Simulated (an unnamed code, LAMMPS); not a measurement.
**A frame of amorphous polyisobutylene (as short chains C22H46) from 460 K (136 atoms) under strain**

How stiff is a frame of amorphous polyisobutylene (as short chains C22H46) from 460 K (136 atoms), and how do its levels respond to strain?

Main program and level: unnamed code; Kohn-Sham DFT, LDA, PAW (set soft_2), plane waves.

### Step 1. Set-up

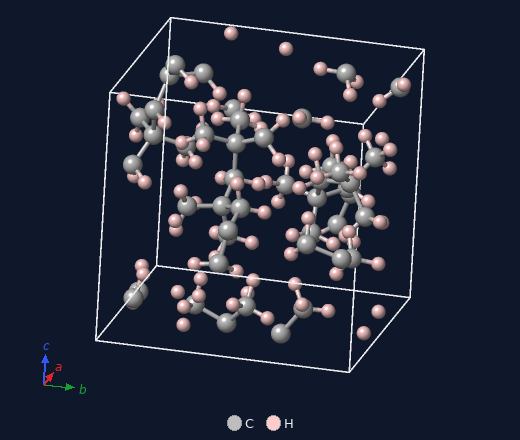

The cell as given, from a free direction (carbon light grey, hydrogen pink). Bonds to atoms that aren't drawn are left out. Some periodic images of atoms are drawn too.

The cell holds 136 atoms: 44 C and 92 H. Cell: a = 10.871 Å, b = 10.871 Å, c = 10.871 Å, α = 90.0°, β = 90.0°, γ = 90.0°. 2 polyisobutylene chains of 5 units with methyl end groups placed at random, at 0.803 g/cm³; overlaps pushed apart, then 20 ps at 800 K with MMFF94 bonds, angles, torsions, charges and radii (Halgren, J. Comput. Chem. 17, 490 (1996)) in harmonic and 12-6 forms. Snapshot after 30 ps at 460 K and fixed volume.

Limits known from the start: The network of contacts between molecules at the start is that of the classical potential that made the cell, and needn't be the one that DFT or experiment would give. Only the Γ point is sampled.

### Step 2. Single point at the start

The forces at the start show how far the geometry lies from a minimum of this functional.

File input.yaml:

```yaml
crystal:
  lattice:
    - [10.87075, 0.0, 0.0]
    - [0.0, 10.87075, 0.0]
    - [0.0, 0.0, 10.87075]
  atoms:
    - { symbol: C, position: [0.93067, 0.71563, 0.88708] }
    - { symbol: C, position: [0.01959, 0.75363, 0.9859] }
    - { symbol: C, position: [0.00133, 0.72321, 0.12007] }
    - { symbol: C, position: [0.88406, 0.78838, 0.16528] }
    - { symbol: C, position: [0.1044, 0.78251, 0.19776] }
    - { symbol: C, position: [0.99025, 0.58536, 0.1639] }
    - { symbol: C, position: [0.07798, 0.49176, 0.11022] }
    - { symbol: C, position: [0.07147, 0.472, 0.9713] }
    - { symbol: C, position: [0.21145, 0.5342, 0.1423] }
    - { symbol: C, position: [0.06498, 0.36554, 0.17238] }
    - { symbol: C, position: [0.95612, 0.28256, 0.19186] }
    - { symbol: C, position: [0.881, 0.2697, 0.07847] }
    - { symbol: C, position: [0.01104, 0.15442, 0.21374] }
    - { symbol: C, position: [0.89005, 0.34016, 0.30924] }
    - { symbol: C, position: [0.75767, 0.298, 0.35234] }
    - { symbol: C, position: [0.65768, 0.3475, 0.26925] }
    - { symbol: C, position: [0.74445, 0.16359, 0.33819] }
    - { symbol: C, position: [0.72028, 0.34622, 0.48001] }
    - { symbol: C, position: [0.80894, 0.32642, 0.59268] }
    - { symbol: C, position: [0.91701, 0.41086, 0.59323] }
    - { symbol: C, position: [0.849, 0.19218, 0.59702] }
    - { symbol: C, position: [0.73825, 0.35268, 0.71061] }
    - { symbol: H, position: [0.96615, 0.72753, 0.79216] }
    - { symbol: H, position: [0.84236, 0.77757, 0.88795] }
    - { symbol: H, position: [0.90097, 0.62038, 0.9027] }
    - { symbol: H, position: [0.01696, 0.85496, 0.98249] }
    - { symbol: H, position: [0.11115, 0.72419, 0.9566] }
    - { symbol: H, position: [0.88134, 0.77276, 0.27105] }
    - { symbol: H, position: [0.80768, 0.74879, 0.1213] }
    - { symbol: H, position: [0.89184, 0.89228, 0.15443] }
    - { symbol: H, position: [0.09738, 0.74651, 0.2936] }
    - { symbol: H, position: [0.19738, 0.75697, 0.18257] }
    [... 98 atom lines left out ...]
    - { symbol: H, position: [0.78396, 0.72509, 0.63313] }
    - { symbol: H, position: [0.78528, 0.65731, 0.50434] }
    - { symbol: H, position: [0.85879, 0.80702, 0.51865] }
    - { symbol: H, position: [0.65065, 0.86495, 0.7392] }
    - { symbol: H, position: [0.61543, 0.97667, 0.63351] }
    - { symbol: H, position: [0.76218, 0.94176, 0.6597] }
kpoints:
  mp_grid: { grid: [1, 1, 1] }
hamiltonian:
  xc: lda
scf:
  occupations: { method: fixed }
output:
  forces: true
```

Run with:

```
dft run input.yaml --threads 4 --pin off --max-ram 8192MiB --backend cpu --events-out ev --progress --plain --runs-dir out
```

Numbers of over 12 decimals in the logs are rounded to 6 here.

The log of the run:

```text
Engine: dft, x86_64-unknown-linux-gnu
Pseudopotentials: kind: paw
Pseudopotential: C, paw, valence charge 4, recommended cutoff 420 eV (normal), C.paw
Pseudopotential: H, paw, valence charge 1, recommended cutoff 420 eV (normal), H.paw
[... 3 lines on functional and potentials left out ...]
Crystal: 136 atoms, lattice volume = 1284.631 Å³
Basis set: ecut = 420 eV, 25173 PW (Γ)
Bands: 270, of which v1, the nominal top of the filled ones, is band 134 counted from 1 (133 counted from 0)
Symmetry: 1 space group operations
Space group: P1 (ITA 1), of the structure as read, at distance tolerance 1.1e-4 Å
k-points: 1
[... 6 lines on functional and potentials left out ...]
Initial density: superposition of atomic densities (neutral atoms: chi_scale 0, normalization atom), corrected by the library's trained network
Initial wavefunctions: pseudopotential atomic-orbital guess
Functional: x = slater, c = lda
SCF iter   1: F=—  HF=-12138.435908 eV  |F-HF|=—  |Δ(HF+E_count)|=         —  Δρ=8.66e-3  dr2=6.42e-1  ethr=1.77e-3  ⟨swp⟩=5.0  Hψ=852  notcnv=0  defer=134
preconditioner: auto → Resta (q_TF=auto, 2.101 Å⁻¹)  ε∞=2.2  [insulator: Δε(μ)=4.860 eV  Ē_g=15.301 eV  n_scr=202 (ndim 8)  ℏωp=17.0 eV  f_vac=0.266  ε∞_Penn≈2.2]
SCF iter   2: F=—  HF=-12138.282354 eV  |F-HF|=—  |Δ(HF+E_count)|=   1.54e-1  Δρ=3.71e-3  dr2=1.14e-1  ethr=2.39e-4  ⟨swp⟩=3.0  Hψ=414  notcnv=0  defer=134
SCF iter   3: F=—  HF=-12138.267172 eV  |F-HF|=—  |Δ(HF+E_count)|=   1.52e-2  Δρ=8.73e-4  dr2=1.01e-2  ethr=4.26e-5  ⟨swp⟩=4.0  Hψ=264  notcnv=0  defer=35
automatic band count: iteration 3 solves 171 bands in place of 270: the levels show a gap, and the empty bands left out lie too high to hold charge; the band table lists the bands solved (type scf.n_extra_bands for more)
SCF iter   4: F=—  HF=-12138.270155 eV  |F-HF|=—  |Δ(HF+E_count)|=   2.98e-3  Δρ=1.88e-4  dr2=9.98e-4  ethr=3.78e-6  ⟨swp⟩=3.0  Hψ=276  notcnv=0  defer=35
SCF iter   5: F=—  HF=-12138.271653 eV  |F-HF|=—  |Δ(HF+E_count)|=   1.50e-3  Δρ=9.43e-5  dr2=1.91e-4  ethr=3.72e-7  ⟨swp⟩=3.0  Hψ=248  notcnv=0  defer=35
SCF iter   6: F=—  HF=-12138.272018 eV  |F-HF|=—  |Δ(HF+E_count)|=   3.65e-4  Δρ=2.42e-5  dr2=1.39e-5  ethr=7.14e-8  ⟨swp⟩=3.0  Hψ=272  notcnv=0  defer=35
SCF iter   7: F=—  HF=-12138.270943 eV  |F-HF|=—  |Δ(HF+E_count)|=   1.08e-3  Δρ=1.10e-5  dr2=1.90e-6  ethr=5.17e-9  ⟨swp⟩=2.0  Hψ=304  notcnv=0  defer=35
SCF iter   8: F=—  HF=-12138.270946 eV  |F-HF|=—  |Δ(HF+E_count)|=   2.78e-6  Δρ=3.46e-6  dr2=1.96e-7  ethr=7.09e-10  ⟨swp⟩=2.0  Hψ=272  notcnv=0  defer=35
SCF iter   9: F=-12138.270946 eV  HF=-12138.270946 eV  |F-HF|=5.86e-8  |Δ(HF+E_count)|=   3.98e-7  Δρ=7.24e-7  dr2=1.38e-8  ethr=3.73e-11  ⟨swp⟩=4.0  Hψ=543  notcnv=0
SCF 1 converged in 9 iterations: F = -12138.270946 eV  dr2 = 1.38e-8
  greatest PAW one-centre occupation: 0.671 electrons in one spin orbital (limit 2), on the C atom at site 76 (counted from 0), in its partial waves of l = 0
SCF converged after 9 iterations
Free energy (F): -12138.270946 eV
Harris-Foulkes:  -12138.270946 eV  (|F-HF|=5.86e-8)
Internal energy: -12138.270946 eV  (E = F + TS)
E sigma→0 (E₀):  -12138.270946 eV
Fermi energy:    -2.128325 eV
--- Per-component energies (eV) ---
  E_band       = -1945.679635
  E_kinetic    = 5304.517971
  E_local      = -19486.551256  (includes V_loc(G=0)·N_el)
  E_nonlocal   = 1391.831202
  E_hartree    = 7460.161954
  E_xc         = -2913.810615
  E_vxc        = -3674.700919  (∫ρ·V_xc dr)
  E_paw        = -4092.578606  (= ΣΔE_a)
  E_vpaw       = -400.978493  (= ΣTr[D̂ρ^β])
  E_aug_tail   = -0.122725  (compensation charges beyond the density's cutoff)
  E_ewald      = 195.516498
  E_core_change = 2.764630  (= ΣΔE_core)
  E_smearing   = -0.000000  (= −TS)
  E_closure    = 0.000000  (closes the sum)
  Σ components = -12138.270946   (vs F -12138.270946, Δ=0.00e0)
--- Forces (eV/Å), atoms counted from 1 ---
  atom   1  C     -2.09475054     0.77169060     0.25584334
  atom   2  C      0.28068064     0.45323204    -0.47932551
  atom   3  C     -0.25275196     0.11680788     1.54023813
  atom   4  C      2.11506896     0.74455439     2.28519917
  atom   5  C     -0.52621540    -1.83538794     0.72163244
  atom   6  C      1.05532906     0.94739631    -0.56528318
  atom   7  C      1.36135302     0.05140393     0.70209717
  atom   8  C      1.12041660    -0.99796111     1.34519309
  atom   9  C     -0.83676223    -0.25173609     1.41359301
  atom  10  C      1.62698229     0.22917625     0.85387346
  atom  11  C      0.03876544    -0.12472957     0.03566469
  atom  12  C     -3.37337369     1.04062359     0.42317373
  atom  13  C     -1.56697333    -0.48949808     1.08858779
  atom  14  C     -1.46850219    -2.98111132    -0.11807601
[...]
atom 135  H     -1.63687949     1.97828539    -0.05555995
  atom 136  H      1.97553676     0.62868301    -0.03408423
  max |Σ_I F_I| component: 4.55e-5 eV/Å
```

The job ended after 5.1 s (4 threads of Intel Xeon Platinum 8259CL at 2.50GHz (Skylake/Cascade Lake), shared host; peak memory 1.2 GiB).

The r.m.s. force at the start is 0.90 eV/Å.

### Step 3. Cell and atoms relaxed

The cell is relaxed with the atoms, since the starting lattice needn't suit this functional.

File input.yaml:

```yaml
crystal:
  lattice:
    - [10.87075, 0.0, 0.0]
    - [0.0, 10.87075, 0.0]
    - [0.0, 0.0, 10.87075]
  atoms:
    [... the 136 atom lines of step 2 ...]
kpoints:
  mp_grid: { grid: [1, 1, 1] }
hamiltonian:
  xc: lda
scf:
  occupations: { method: fixed }
output:
  forces: true
relax:
  f_tol: 0.05
  max_steps: 150
  cell: {}
```

The log of the run:

```text
[...]
Crystal: 136 atoms, lattice volume = 1284.631 Å³
Basis set: ecut = 420 eV, 25173 PW (Γ)
Bands: 270, of which v1, the nominal top of the filled ones, is band 134 counted from 1 (133 counted from 0)
Symmetry: 1 space group operations
[...]
k-points: 1
[...]
SCF iter   1: F=—  HF=-12138.435908 eV  |F-HF|=—  |Δ(HF+E_count)|=         —  Δρ=8.66e-3  dr2=6.42e-1  ethr=1.77e-3  ⟨swp⟩=5.0  Hψ=852  notcnv=0  defer=134
[...]
SCF iter   9: F=-12138.270946 eV  HF=-12138.270946 eV  |F-HF|=5.86e-8  |Δ(HF+E_count)|=   3.98e-7  Δρ=7.25e-7  dr2=1.38e-8  ethr=3.73e-11  ⟨swp⟩=4.0  Hψ=543  notcnv=0
SCF 1 converged in 9 iterations: F = -12138.270946 eV  dr2 = 1.38e-8
[...]
relax step   1: F+E_penalty+E_count = -12138.27094598 eV  Δ(F+E_penalty+E_count) = +0.000e0 eV  max|allowed force component| = 3.845e0 eV/Å  Δτ_max = 0.0000 Å  P = +1.158 GPa  Ω = 1284.631 Å³  (9 SCF iters, dr2 threshold 1.00e-7 eV, accepted)
[... from here on, the SCF cycles and remarks between the steps are left out ...]
relax step   2: F+E_penalty+E_count = -12143.74841584 eV  Δ(F+E_penalty+E_count) = -5.477e0 eV  max|allowed force component| = 1.270e0 eV/Å  Δτ_max = 0.1947 Å  P = -0.331 GPa  Ω = 1266.652 Å³  energy of the carried Pulay correction = +4.413e-2 eV  (7 SCF iters, dr2 threshold 1.36e-5 eV, accepted)
relax step   3: F+E_penalty+E_count = -12144.79283247 eV  Δ(F+E_penalty+E_count) = -1.044e0 eV  max|allowed force component| = 7.060e-1 eV/Å  Δτ_max = 0.1937 Å  P = -0.743 GPa  Ω = 1257.337 Å³  energy of the carried Pulay correction = +6.724e-2 eV  (7 SCF iters, dr2 threshold 1.36e-5 eV, accepted)
relax step   4: F+E_penalty+E_count = -12145.15080007 eV  Δ(F+E_penalty+E_count) = -3.580e-1 eV  max|allowed force component| = 1.976e-1 eV/Å  Δτ_max = 0.2000 Å  P = -0.219 GPa  Ω = 1224.754 Å³  energy of the carried Pulay correction = +1.494e-1 eV  (7 SCF iters, dr2 threshold 1.36e-5 eV, accepted)
relax step   5: F+E_penalty+E_count = -12145.26888145 eV  Δ(F+E_penalty+E_count) = -1.181e-1 eV  max|allowed force component| = 1.177e-1 eV/Å  Δτ_max = 0.2000 Å  P = -0.112 GPa  Ω = 1211.047 Å³  energy of the carried Pulay correction = +1.846e-1 eV  (7 SCF iters, dr2 threshold 2.44e-6 eV, accepted)
relax step   6: F+E_penalty+E_count = -12145.33079155 eV  Δ(F+E_penalty+E_count) = -6.191e-2 eV  max|allowed force component| = 5.133e-1 eV/Å  Δτ_max = 0.1927 Å  P = -0.130 GPa  Ω = 1201.802 Å³  energy of the carried Pulay correction = +2.086e-1 eV  (7 SCF iters, dr2 threshold 8.66e-7 eV, accepted)
relax step   7: F+E_penalty+E_count = -12145.40563872 eV  Δ(F+E_penalty+E_count) = -7.485e-2 eV  max|allowed force component| = 7.135e-2 eV/Å  Δτ_max = 0.2000 Å  P = -0.030 GPa  Ω = 1197.496 Å³  energy of the carried Pulay correction = +2.198e-1 eV  (6 SCF iters, dr2 threshold 1.36e-5 eV, accepted)
relax step   8: F+E_penalty+E_count = -12145.42169231 eV  Δ(F+E_penalty+E_count) = -1.605e-2 eV  max|allowed force component| = 7.457e-1 eV/Å  Δτ_max = 0.1969 Å  P = -0.209 GPa  Ω = 1190.354 Å³  energy of the carried Pulay correction = +2.385e-1 eV  (8 SCF iters, dr2 threshold 3.18e-7 eV, rejected (line search))
relax step   9: F+E_penalty+E_count = -12145.43692500 eV  Δ(F+E_penalty+E_count) = -3.129e-2 eV  max|allowed force component| = 4.871e-2 eV/Å  Δτ_max = 0.0985 Å  P = -0.014 GPa  Ω = 1193.564 Å³  energy of the carried Pulay correction = +2.301e-1 eV  (10 SCF iters, accepted)
relax step  10: F+E_penalty+E_count = -12145.46320047 eV  Δ(F+E_penalty+E_count) = -2.628e-2 eV  max|allowed force component| = 1.403e-1 eV/Å  Δτ_max = 0.0968 Å  P = -0.054 GPa  Ω = 1190.450 Å³  energy of the carried Pulay correction = +2.383e-1 eV  (10 SCF iters, accepted)
relax step  11: F+E_penalty+E_count = -12145.49573198 eV  Δ(F+E_penalty+E_count) = -3.253e-2 eV  max|allowed force component| = 2.017e-1 eV/Å  Δτ_max = 0.1464 Å  P = -0.131 GPa  Ω = 1185.624 Å³  energy of the carried Pulay correction = +2.510e-1 eV  (7 SCF iters, dr2 threshold 1.23e-6 eV, accepted)
relax step  12: F+E_penalty+E_count = -12145.51328543 eV  Δ(F+E_penalty+E_count) = -1.755e-2 eV  max|allowed force component| = 7.039e-2 eV/Å  Δτ_max = 0.0699 Å  P = -0.037 GPa  Ω = 1182.495 Å³  energy of the carried Pulay correction = +2.593e-1 eV  (6 SCF iters, dr2 threshold 2.54e-6 eV, accepted)
relax step  13: F+E_penalty+E_count = -12145.52904717 eV  Δ(F+E_penalty+E_count) = -1.576e-2 eV  max|allowed force component| = 1.640e-1 eV/Å  Δτ_max = 0.1017 Å  P = -0.089 GPa  Ω = 1178.902 Å³  energy of the carried Pulay correction = +2.688e-1 eV  (8 SCF iters, dr2 threshold 3.10e-7 eV, accepted)
relax step  14: F+E_penalty+E_count = -12145.53241804 eV  Δ(F+E_penalty+E_count) = -3.371e-3 eV  max|allowed force component| = 2.044e-1 eV/Å  Δτ_max = 0.0586 Å  P = +0.027 GPa  Ω = 1178.844 Å³  energy of the carried Pulay correction = +2.689e-1 eV  (6 SCF iters, dr2 threshold 1.68e-6 eV, accepted)
[...]
relax step  27: F+E_penalty+E_count = -12145.51368971 eV  Δ(F+E_penalty+E_count) = -3.915e-2 eV  max|allowed force component| = 7.990e-2 eV/Å  Δτ_max = 0.1944 Å  P = -0.122 GPa  Ω = 1109.462 Å³  energy of the carried Pulay correction = +7.380e-2 eV  (7 SCF iters, dr2 threshold 1.20e-6 eV, accepted)
relax step  28: F+E_penalty+E_count = -12145.54167651 eV  Δ(F+E_penalty+E_count) = -2.799e-2 eV  max|allowed force component| = 7.012e-2 eV/Å  Δτ_max = 0.1963 Å  P = -0.086 GPa  Ω = 1103.347 Å³  energy of the carried Pulay correction = +8.857e-2 eV  (8 SCF iters, dr2 threshold 3.99e-7 eV, accepted)
relax step  29: F+E_penalty+E_count = -12145.56355122 eV  Δ(F+E_penalty+E_count) = -2.187e-2 eV  max|allowed force component| = 8.787e-2 eV/Å  Δτ_max = 0.1954 Å  P = +0.013 GPa  Ω = 1101.147 Å³  energy of the carried Pulay correction = +9.381e-2 eV  (8 SCF iters, dr2 threshold 3.07e-7 eV, accepted)
relax step  30: F+E_penalty+E_count = -12145.57900303 eV  Δ(F+E_penalty+E_count) = -1.545e-2 eV  max|allowed force component| = 2.190e-1 eV/Å  Δτ_max = 0.1909 Å  P = -0.192 GPa  Ω = 1099.324 Å³  energy of the carried Pulay correction = +9.814e-2 eV  (7 SCF iters, dr2 threshold 4.83e-7 eV, accepted)
relax step  31: F+E_penalty+E_count = -12145.60768782 eV  Δ(F+E_penalty+E_count) = -2.868e-2 eV  max|allowed force component| = 2.508e-1 eV/Å  Δτ_max = 0.1937 Å  P = -0.159 GPa  Ω = 1091.646 Å³  energy of the carried Pulay correction = +1.161e-1 eV  (7 SCF iters, dr2 threshold 3.00e-6 eV, accepted)
relax step  32: F+E_penalty+E_count = -12145.27869323 eV  Δ(F+E_penalty+E_count) = +3.290e-1 eV  max|allowed force component| = 1.086e0 eV/Å  Δτ_max = 0.1924 Å  P = +1.394 GPa  Ω = 1094.784 Å³  energy of the carried Pulay correction = +1.090e-1 eV  (7 SCF iters, dr2 threshold 3.93e-6 eV, rejected (line search))
relax step  33: F+E_penalty+E_count = -12145.63299304 eV  Δ(F+E_penalty+E_count) = -2.531e-2 eV  max|allowed force component| = 5.748e-2 eV/Å  Δτ_max = 0.0779 Å  P = +0.012 GPa  Ω = 1089.445 Å³  energy of the carried Pulay correction = +1.212e-1 eV  (11 SCF iters, accepted)
relax step  34: F+E_penalty+E_count = -12145.64369330 eV  Δ(F+E_penalty+E_count) = -1.070e-2 eV  max|allowed force component| = 5.040e-2 eV/Å  Δτ_max = 0.0966 Å  P = -0.014 GPa  Ω = 1087.549 Å³  energy of the carried Pulay correction = +1.255e-1 eV  (7 SCF iters, dr2 threshold 2.06e-7 eV, accepted)
relax step  35: F+E_penalty+E_count = -12145.65547613 eV  Δ(F+E_penalty+E_count) = -1.178e-2 eV  max|allowed force component| = 8.479e-2 eV/Å  Δτ_max = 0.1469 Å  P = -0.065 GPa  Ω = 1084.836 Å³  energy of the carried Pulay correction = +1.316e-1 eV  (8 SCF iters, dr2 threshold 1.59e-7 eV, accepted)
relax step  36: F+E_penalty+E_count = -12145.65989328 eV  Δ(F+E_penalty+E_count) = -4.417e-3 eV  max|allowed force component| = 4.727e-2 eV/Å  Δτ_max = 0.0540 Å  P = -0.044 GPa  Ω = 1084.745 Å³  energy of the carried Pulay correction = +1.319e-1 eV  (7 SCF iters, dr2 threshold 4.49e-7 eV, accepted)
relax step  37: F+E_penalty+E_count = -12145.66416629 eV  Δ(F+E_penalty+E_count) = -4.273e-3 eV  max|allowed force component| = 3.571e-2 eV/Å  Δτ_max = 0.0670 Å  P = -0.060 GPa  Ω = 1084.268 Å³  energy of the carried Pulay correction = +1.329e-1 eV  (8 SCF iters, dr2 threshold 1.67e-8 eV, accepted)
relax step  38: F+E_penalty+E_count = -12145.66678627 eV  Δ(F+E_penalty+E_count) = -2.620e-3 eV  max|allowed force component| = 3.533e-2 eV/Å  Δτ_max = 0.0552 Å  P = -0.030 GPa  Ω = 1084.139 Å³  energy of the carried Pulay correction = +1.332e-1 eV  (8 SCF iters, dr2 threshold 1.64e-8 eV, accepted)
relax step  39: F+E_penalty+E_count = -12145.54894751 eV  Δ(F+E_penalty+E_count) = +1.178e-1 eV  max|allowed force component| = 3.319e-2 eV/Å  Δτ_max = 0.0000 Å  P = -0.062 GPa  Ω = 1084.139 Å³  stress off target by 1.07e-1 GPa  SCF on the basis re-selected at this cell (its energy is not comparable with the rows above)  (5 SCF iters)
relax step  40: F+E_penalty+E_count = -12145.57169085 eV  Δ(F+E_penalty+E_count) = -2.274e-2 eV  max|allowed force component| = 2.884e-2 eV/Å  Δτ_max = 0.0640 Å  P = +0.009 GPa  Ω = 1077.262 Å³  energy of the carried Pulay correction = +1.950e-2 eV  (8 SCF iters, dr2 threshold 2.89e-8 eV, accepted)
relax step  41: F+E_penalty+E_count = -12145.54635538 eV  Δ(F+E_penalty+E_count) = +2.534e-2 eV  max|allowed force component| = 2.852e-2 eV/Å  Δτ_max = 0.0000 Å  P = -0.011 GPa  Ω = 1077.262 Å³  stress off target by 2.91e-2 GPa  SCF on the basis re-selected at this cell (its energy is not comparable with the rows above)  (4 SCF iters)
[...]
SCF converged after 4 iterations
Free energy (F): -12145.546355 eV
[...]
Internal energy: -12145.546355 eV  (E = F + TS)
E sigma→0 (E₀):  -12145.546355 eV
Fermi energy:    -1.308549 eV
[...]
Σ components = -12145.546355   (vs F -12145.546355, Δ=0.00e0)
--- Forces (eV/Å), atoms counted from 1 ---
  atom   1  C     -0.01122066    -0.00110768    -0.00534524
  atom   2  C      0.00423380    -0.00588697     0.00080965
  atom   3  C     -0.00548256     0.01745881    -0.00291631
  atom   4  C     -0.00006198    -0.00802096     0.02357130
[...]
atom 136  H     -0.00490309    -0.00548355     0.00581035
  max |Σ_I F_I| component: 5.07e-6 eV/Å
--- Stress (GPa, compression-positive) ---
       -0.010840      -0.012726      -0.006054
       -0.012726      -0.008903       0.017180
       -0.006054       0.017180      -0.012233
  P = ⅓ Tr σ = -0.0107 GPa (-0.107 kbar)
--- Relaxed structure (37 steps of the walk, 35 accepted, 4 SCFs on fresh bases) ---
  F+E_penalty+E_count = -12145.54635538 eV   max|allowed force component| = 2.852e-2 eV/Å   (the final SCF, on the basis selected at the relaxed cell)
  cell:  # Å, volume = 1077.2621 Å³
    - [10.234956, -0.289638, -0.301849]
    - [-0.289638, 10.303518, 0.069782]
    - [-0.301849, 0.069782, 10.232669]
  atoms:
    - { symbol: C, position: [0.784757, 0.660188, 0.964577] }
    - { symbol: C, position: [-0.084914, 0.736052, 0.974412] }
    - { symbol: C, position: [-0.010486, 0.733873, 0.108398] }
    - { symbol: C, position: [0.903501, 0.787449, 0.208819] }
[...]
- { symbol: H, position: [0.732722, 0.993993, 0.566025] }
```

Elapsed: 2.7 min, on 4 threads; peak memory 1.2 GiB; 10 min of CPU time.

The relaxation converged after 37 steps, with a largest force component of 0.029 eV/Å.

(Part 1 of 3 ends here.)

[Logs are printed without paths, hosts, clocks, repeated set-up lines and the standing remarks that a program may print on its own settings, such as how far it seeks lower states.]

[Hosts, paths, dates, database ids (printed as entryN), source tags and the programs' standing remarks are cut or masked in the printed files.]

[The MMFF94 radii named for the starting cell were scaled by 0.96; in molecules described by MMFF94, hydrogen bound to N, O or S took a small fixed 12-6 site in their place.]
